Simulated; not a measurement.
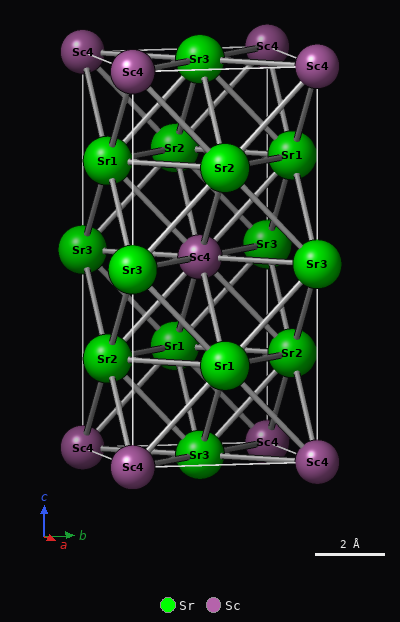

**Figure 1.** The input geometry (ball-and-stick view of the cell 2 times as large as that of the calculation, set on its symmetry axes, seen slightly off an axis; atoms are numbered from 1 in the order of the input).

## Single-point calculation of Sr$_{3}$Sc

The run: single-point calculation of Sr$_{3}$Sc (I4/mmm, 4 atoms in the cell). Method and program: DFT PBE, scalar-relativistic, plane waves, PAW, spin-polarised.

The structure derives from a Materials Project entry. Figures and captions count atoms from 1; the log counts them from 0 in places.

**Input**
```yaml
crystal:
  lattice:
    - [-2.781317, 2.781317, 5.78673]
    - [2.781317, -2.781317, 5.78673]
    - [2.781317, 2.781317, -5.78673]
  atoms:
    - { symbol: Sr, position: [0.75, 0.25, 0.5] }
    - { symbol: Sr, position: [0.25, 0.75, 0.5] }
    - { symbol: Sr, position: [0.5, 0.5, 0.0] }
    - { symbol: Sc, position: [0.0, 0.0, 0.0], spin: 1.0 }
basis:
  ecutwfc: 420
kpoints:
  mp_grid: { grid: [4, 4, 4] }
hamiltonian:
  xc: pbe
scf:
  occupations: { method: gaussian, width: 0.1 }
output:
  forces: true
  stress: true
  eigenvalues: true
  populations: true
magnetization:
  spin_polarized: true
```

Run on 1 thread of Arm Neoverse V1, 24 GiB of memory available, shared host.

Command:
```bash
dft run input.yaml --threads 1 --pin off --max-ram 2560MiB --backend cpu --events-out ev --progress --plain --runs-dir out
```

**The program's output**
```
Engine: dft, aarch64-unknown-linux-gnu
Pseudopotentials: kind: paw
Pseudopotential: Sr, paw, valence charge 10, recommended cutoff 420 eV (normal), Sr.paw
Pseudopotential: Sc, paw, valence charge 11, recommended cutoff 420 eV (normal), Sc.paw
Functional definition: PBE
  parameter kappa = 0.804
  parameter beta = 0.06672455060314922
  exchange = pbe_x(kappa = kappa, mu = beta*pi^2/3)
  correlation = pbe_c(beta = beta)
Crystal: 4 atoms, lattice volume = 179.058 Å³
Basis set: ecut = 420 eV, 3523 PW (Γ), exchange–correlation on 96×96×96 points (8 copies of the dense FFT grid, shifted against one another)
Bands: 26, of which v1, the nominal top of the filled ones, is band 21 counted from 1 (20 counted from 0)
Symmetry: 16 space group operations
Space group: I4/mmm (ITA 139), of the structure as read, at distance tolerance 5.6e-5 Å
Magnetic group: BNS 139.531 (UNI 1191), of the structure as read, at distance tolerance 5.6e-5 Å
k-points: 13 of 64
Non-local potential: Sr, projectors of the file, l = 0: 3, l = 1: 2, l = 2: 2
Non-local potential: Sc, projectors of the file, l = 0: 3, l = 1: 2, l = 2: 3, l = 3: 1
PAW form: soft (Blöchl's): semilocal exchange-correlation on the pseudo side does not see the compensation charge
PAW one-centre angular grid: Sr, 110 points (default); XC on 64 Gauss nodes
PAW one-centre angular grid: Sc, 590 points (default); XC on 64 Gauss nodes
Initial density: superposition of atomic densities (chi_scale 0.1, normalization cell)
Starting moments: Σ|m| = 1 μB on 1 of 4 sites
Initial wavefunctions: pseudopotential atomic-orbital guess
Functional: x = pbe(κ = 0.804, μ = 0.2195149727645171), c = pbe(β = 0.06672455060314922)
iter 1 solved again at ethr=9.79e-4 eV; its pass at ethr=3.10e-3 eV (dr2=4.01e-1 eV) is discarded
SCF iter   1: F=—  HF=-12767.401889 eV  |F-HF|=—  |Δ(HF+E_count)|=         —  Δρ=1.37e-2 (↑1.37e-2 ↓5.75e-3)  dr2=4.07e-1  dr2_m=1.33e-1  M=0.719 μB ∫|m|=0.720 μB  β_m=0.30  ethr=9.79e-4  ⟨swp⟩=1.0  Hψ=4542  notcnv=0
Mixer restart at iter 1: flushing history
preconditioner: auto → Kerker (q_TF=auto, 2.134 Å⁻¹)  [metal: Δε(μ)=0.007 eV  Ē_g=1.816 eV  σ=0.100 eV  W_gap=0.04  n_scr=30 (ndim 8)  ℏωp=8.3 eV  f_vac=0.000  D(μ)=10.54/eV (n_scr^D=106)]
spin=Collinear: Kerker preconditioning applied to the charge; magnetization (m = ρ↑ − ρ↓) channel mixes plain (no charge-response kernel on spin).
SCF iter   2: F=—  HF=-12767.338998 eV  |F-HF|=—  |Δ(HF+E_count)|=   6.29e-2  Δρ=8.04e-3 (↑8.04e-3 ↓5.02e-3)  dr2=1.30e-1  dr2_m=5.65e-2  M=0.769 μB ∫|m|=0.771 μB  β_m=0.52  ethr=9.79e-4  ⟨swp⟩=2.7  Hψ=907  notcnv=0
SCF iter   3: F=—  HF=-12767.316673 eV  |F-HF|=—  |Δ(HF+E_count)|=   2.23e-2  Δρ=2.02e-3 (↑1.62e-3 ↓2.02e-3)  dr2=3.15e-2  dr2_m=2.06e-3  M=0.914 μB ∫|m|=0.915 μB  β_m=0.76  ethr=3.16e-4  ⟨swp⟩=2.5  Hψ=906  notcnv=0
SCF iter   4: F=—  HF=-12767.331996 eV  |F-HF|=—  |Δ(HF+E_count)|=   1.53e-2  Δρ=5.86e-4 (↑5.86e-4 ↓4.42e-4)  dr2=2.69e-3  dr2_m=1.66e-4  M=1.036 μB ∫|m|=1.037 μB  β_m=0.88  ethr=7.68e-5  ⟨swp⟩=2.1  Hψ=917  notcnv=0
SCF iter   5: F=—  HF=-12767.332801 eV  |F-HF|=—  |Δ(HF+E_count)|=   8.05e-4  Δρ=2.13e-4 (↑2.13e-4 ↓1.33e-4)  dr2=1.51e-4  dr2_m=2.51e-5  M=1.084 μB ∫|m|=1.086 μB  β_m=0.94  ethr=6.55e-6  ⟨swp⟩=2.0  Hψ=815  notcnv=0  defer=1
SCF iter   6: F=—  HF=-12767.332905 eV  |F-HF|=—  |Δ(HF+E_count)|=   1.04e-4  Δρ=1.04e-4 (↑1.04e-4 ↓2.69e-5)  dr2=3.51e-5  dr2_m=5.36e-6  M=1.096 μB ∫|m|=1.099 μB  β_m=0.97  ethr=3.68e-7  ⟨swp⟩=2.3  Hψ=1239  notcnv=0  defer=1
SCF iter   7: F=—  HF=-12767.332929 eV  |F-HF|=—  |Δ(HF+E_count)|=   2.40e-5  Δρ=4.09e-5 (↑4.09e-5 ↓1.11e-5)  dr2=3.98e-6  dr2_m=8.38e-7  M=1.097 μB ∫|m|=1.101 μB  β_m=0.98  ethr=8.57e-8  ⟨swp⟩=2.0  Hψ=863  notcnv=0  defer=1
SCF iter   8: F=—  HF=-12767.332933 eV  |F-HF|=—  |Δ(HF+E_count)|=   4.02e-6  Δρ=1.57e-5 (↑1.57e-5 ↓3.89e-6)  dr2=1.15e-6  dr2_m=9.87e-8  M=1.098 μB ∫|m|=1.101 μB  β_m=0.99  ethr=9.71e-9  ⟨swp⟩=2.7  Hψ=1283  notcnv=0  defer=1
SCF iter   9: F=—  HF=-12767.332934 eV  |F-HF|=—  |Δ(HF+E_count)|=   4.59e-7  Δρ=3.06e-6 (↑3.06e-6 ↓1.62e-6)  dr2=2.21e-8  dr2_m=5.53e-9  M=1.098 μB ∫|m|=1.101 μB  β_m=1.00  ethr=2.81e-9  ⟨swp⟩=2.0  Hψ=843  notcnv=0  defer=1
SCF iter  10: F=—  HF=-12767.332934 eV  |F-HF|=—  |Δ(HF+E_count)|=   4.48e-8  Δρ=7.82e-7 (↑7.82e-7 ↓4.72e-7)  dr2=1.08e-9  dr2_m=4.37e-10  M=1.098 μB ∫|m|=1.101 μB  β_m=1.00  ethr=5.39e-11  ⟨swp⟩=3.1  Hψ=1328  notcnv=0  defer=1
SCF iter  11: F=-12767.332934 eV  HF=-12767.332934 eV  |F-HF|=1.58e-10  |Δ(HF+E_count)|=   3.28e-9  Δρ=2.11e-7 (↑2.11e-7 ↓1.64e-7)  dr2=8.24e-11  dr2_m=4.55e-11  M=1.098 μB ∫|m|=1.101 μB  ethr=2.63e-12  ⟨swp⟩=4.5  Hψ=2683  notcnv=0
SCF 1 converged in 11 iterations: F = -12767.332934 eV  dr2 = 8.24e-11
  greatest PAW one-centre occupation: 0.998 electrons in one spin orbital (limit 2), on the Sc atom at site 3 (counted from 0), in its partial waves of l = 0
```

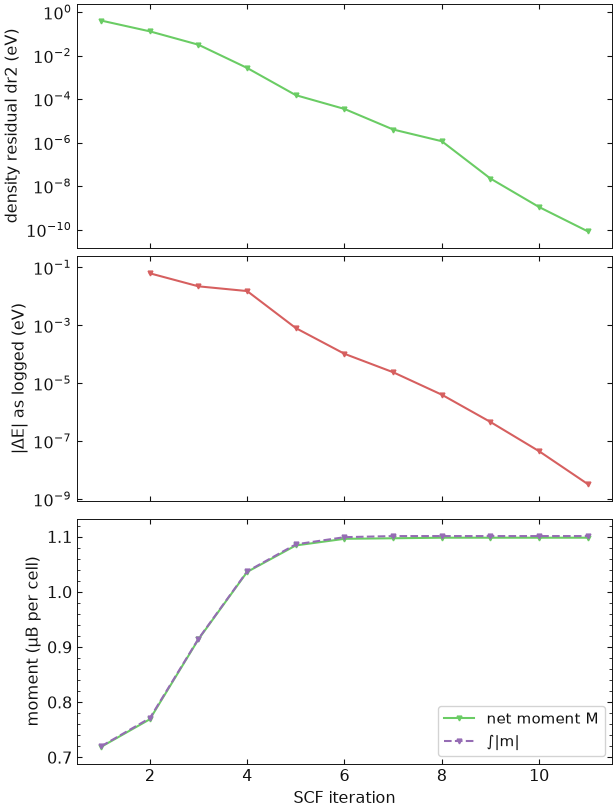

**Figure 2.** Convergence of the self-consistent field: density residual dr2, size of the energy change and magnetic moment against the SCF iteration. The residual falls at every step. The net moment goes from 0.7 to 1.1 μB per cell.

```
SCF converged after 11 iterations
Magnetization: 1.0977 μB (21.0489 up, 19.9511 down)
Absolute magnetization: 1.1012 μB (∫|ρ↑−ρ↓|, with the PAW one-centre terms)
Spin contamination: 0.0128 ħ² per cell (⟨S²⟩ above its minimum at these occupations)
Per-site moments (μB) at R_I (Å): [(0.06942798195680393, 1.6225176918467752), (0.06942798195680391, 1.6225176918467752), (0.052994896241016685, 1.6225176918467754), (0.547769780462379, 1.6225176918467754)]
Free energy (F): -12767.332934 eV
Harris-Foulkes:  -12767.332934 eV  (|F-HF|=1.58e-10)
Internal energy: -12767.283481 eV  (E = F + TS)
E sigma→0 (E₀):  -12767.308208 eV
Entropy (-TS):   -0.049453 eV (-12.363 meV/atom)
Fermi energy:    5.954652 eV
--- Per-component energies (eV) ---
  E_band       = -585.389828
  E_kinetic    = 984.913465
  E_local      = -3229.841191  (includes V_loc(G=0)·N_el)
  E_nonlocal   = 692.537836
  E_hartree    = 905.738226
  E_xc         = -617.575825
  E_vxc        = -606.320574  (∫ρ·V_xc dr)
  E_paw        = -9039.680252  (= ΣΔE_a)
  E_vpaw       = -238.155768  (= ΣTr[D̂ρ^β])
  E_aug_tail   = 0.000007  (compensation charges beyond the density's cutoff)
  E_ewald      = -2463.375747
  E_smearing   = -0.049453  (= −TS)
  E_closure    = 0.000000  (closes the sum)
  Σ components = -12767.332934   (vs F -12767.332934, Δ=0.00e0)
--- Forces (eV/Å), atoms counted from 1 ---
  atom   1  Sr     0.00000000    -0.00000000    -0.00000000
  atom   2  Sr    -0.00000000     0.00000000     0.00000000
  atom   3  Sr     0.00000000     0.00000000     0.00000000
  atom   4  Sc    -0.00000000     0.00000000     0.00000000
  max |Σ_I F_I| component: 8.67e-18 eV/Å
--- Stress (GPa, compression-positive) ---
        0.159319       0.000000       0.000000
        0.000000       0.159319       0.000000
        0.000000       0.000000      -0.166573
  P = ⅓ Tr σ = 0.0507 GPa (0.507 kbar)
--- Band table (eV; the first three rows and the last of 26) ---
  k-point 0 ↑: bands = ["-44.8443", "-30.1725", "-30.1390", "-30.1211", "-23.4462", "-23.4462", "-23.4324", "-12.3238", "-12.2677", "-12.2677", "-12.1733", "-12.1733", "-12.1100", "-12.0580", "-12.0426", "-12.0426", "1.9352", "5.0275", "5.6544", "5.7566", "5.9004", "6.1475", "6.1475", "6.5085", "6.5085", "7.0198"]
  k-point 1 ↑: bands = ["-44.8443", "-30.1670", "-30.1373", "-30.1280", "-23.4464", "-23.4463", "-23.4324", "-12.3499", "-12.2261", "-12.2225", "-12.2026", "-12.1546", "-12.1391", "-12.0757", "-12.0746", "-12.0331", "2.6857", "5.1995", "5.4476", "5.6187", "5.7797", "5.9003", "5.9494", "6.2553", "6.7900", "6.9626"]
  k-point 2 ↑: bands = ["-44.8443", "-30.1621", "-30.1350", "-30.1350", "-23.4465", "-23.4465", "-23.4324", "-12.3741", "-12.2997", "-12.2564", "-12.1624", "-12.1463", "-12.1333", "-12.0395", "-12.0384", "-12.0382", "4.1447", "4.6053", "4.7937", "4.8214", "5.9865", "6.0695", "6.1094", "6.4210", "6.7705", "6.7880"]
  k-point 12 ↓: bands = ["-44.4842", "-30.1455", "-30.1268", "-30.0987", "-23.1067", "-23.1067", "-23.0150", "-12.2807", "-12.2807", "-12.2052", "-12.1317", "-12.0994", "-12.0994", "-12.0735", "-12.0372", "-12.0372", "3.3967", "3.5422", "5.1811", "5.3321", "6.1256", "6.1256", "6.4673", "7.1601", "7.2671", "7.5122"]
--- Löwdin populations: 4 sites ---
  site symbol       q [e]    m [muB]
     0     Sr      9.3339    -0.0078
     1     Sr      9.3339    -0.0078
     2     Sr      9.3440    -0.0048
     3     Sc     11.3362     0.6846
  spilling = 0.040289 (of n_electrons = 41.000000)
```

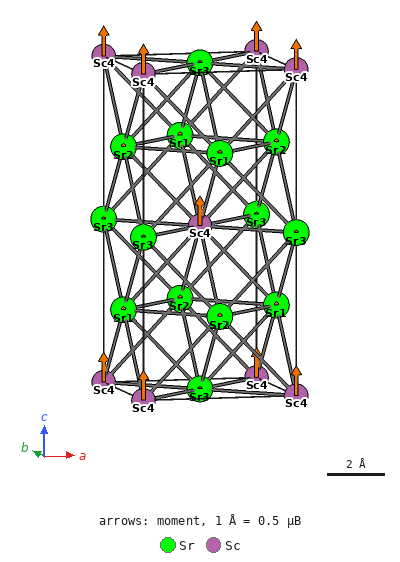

**Figure 3.** Magnetic moments of the sites as orange arrows (ball-and-stick view of the cell 2 times as large as that of the calculation, set on its symmetry axes, seen slightly off an axis; atoms are numbered from 1 in the order of the input); small moments hardly show. The run is collinear, so the axis drawn is arbitrary. Site moments: Sc4 (0.55 μB); Sr1, Sr2 (0.07 μB); Sr3 (0.05 μB). They are counted near the atoms and needn't add up to the moment of the cell.

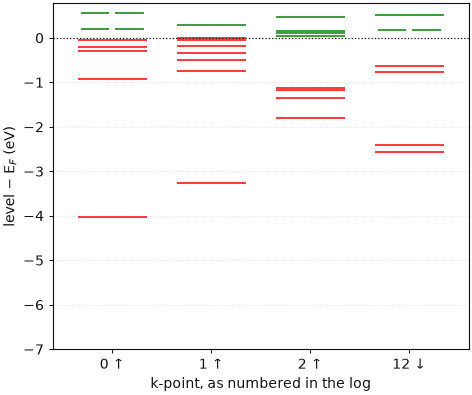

**Figure 4.** Kohn–Sham levels near the Fermi level (dotted) at the few k-points that the log prints; levels within 0.02 eV of each other stand side by side. The system is metallic on the full mesh.

**Summary**

| quantity | value |
| --- | --- |
| outcome | converged |
| space group (tolerance 0.01 Å) | I4/mmm (139) |
| electrons treated | 41 |
| free energy | −12767.3329 eV |
| Fermi energy | 5.955 eV |
| gap on the k-point mesh | none (metallic) |
| net moment of the cell | 1.10 μB |
| integrated absolute moment | 1.10 μB |
| pressure | 0.05 GPa |
| largest force (length of the vector) | under 0.001 eV/Å |
| wall time | 11 s |
| peak memory | 0.5 GiB |
